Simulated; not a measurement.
# MoTe₂: electron bands

MoTe₂ (space group P6̄m2, No. 187), a = 3.467 Å and c = 17.521 Å. The plot shows bands calculated with the LDA functional (a plane-wave cutoff of 420 eV and 9 × 9 × 2 k-points). Dots are the computed points. Zero is the top of the valence band.

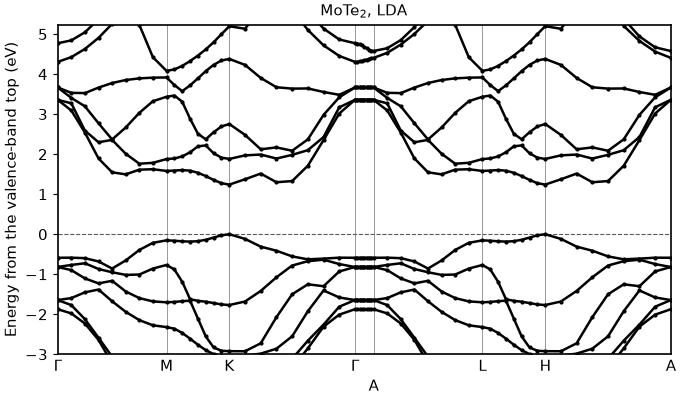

**Where on the path does the valence band peak?** At K and H.

**Where is the bottom of the conduction band?** At K and H.

**Is the gap on this path direct, and how large is it?** Direct, 1.24 eV.

Gaps from LDA tend to fall short of measured ones, often by a third or more. The run leaves out spin–orbit coupling, which for Te splits and shifts bands noticeably.

Measured cost: 22 s on 4 threads of Arm Neoverse V1, shared host (SCF, dense-mesh levels and bands, from a saved state, LDA, Te2Mo, 3 atoms, k-mesh 9×9×2, cutoff 420 eV, dense mesh 18×18×4). The earlier runs whose files it reads are not counted.
